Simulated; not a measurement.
# Neighbours in NaCl, shell by shell

NaCl (space group Pm3̄m, No. 221), with a = 3.447 Å. The picture shows the structure after relaxing cell and atoms with PBEsol.

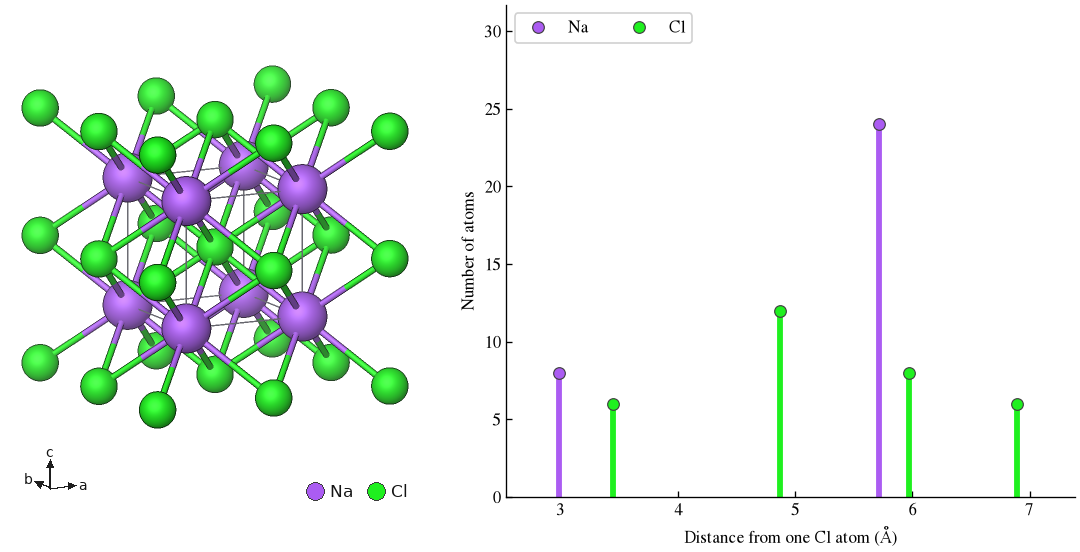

Counting outward from one Cl, the atoms come in shells: 8 Na at 2.99 Å, 6 Cl at 3.45 Å, 12 Cl at 4.88 Å and 24 Na at 5.72 Å. These are the distances at which a pair distribution function of the crystal peaks. The nearest other Cl atoms lie 3.45 Å away, 1.15 times as far as the first shell.

| distance (Å) | element | atoms |
| --- | --- | --- |
| 2.985 | Na | 8 |
| 3.447 | Cl | 6 |
| 4.875 | Cl | 12 |
| 5.716 | Na | 24 |
| 5.971 | Cl | 8 |
| 6.894 | Cl | 6 |

NaCl normally takes another structure (Fm3̄m).

Cost of the run (cell relaxation, PBEsol, NaCl, 2 atoms, k-mesh 6×6×6, cutoff 420 eV): 2.7 s of wall time on 4 threads of Arm Neoverse N1, shared host.
